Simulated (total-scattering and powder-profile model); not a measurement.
# EuIn₄Ni: one structure, two pair distribution functions

EuIn₄Ni (space group Cmcm, No. 63); a = 4.539 Å, b = 17.041 Å and c = 7.260 Å (computed by DFT). Both functions were computed from this structure, cut at Q = 27 Å⁻¹.

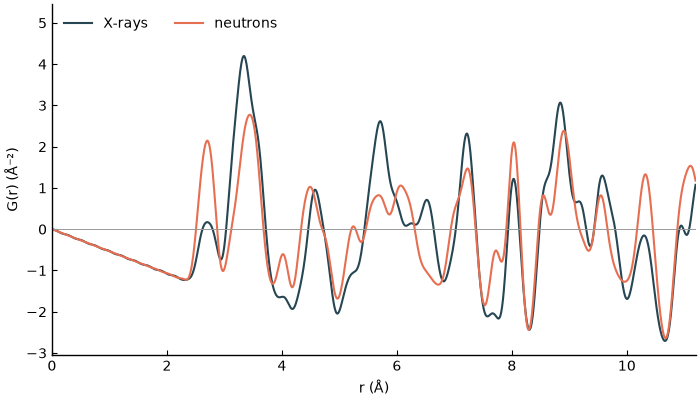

Every pair of atoms contributes at the same distance to both curves, but not with the same weight, since it counts by the product of what both atoms scatter. Ni–Ni pairs, nearest at 4.38 Å, have a weight of 0.34 with X-rays and 3.35 with neutrons (1 would be a pair of average scatterers). X-rays weigh atoms by their electrons (Eu 63, In 49 and Ni 28), neutrons by nuclear scattering lengths (Eu 7.2 fm, In 4.1 fm and Ni 10.3 fm).
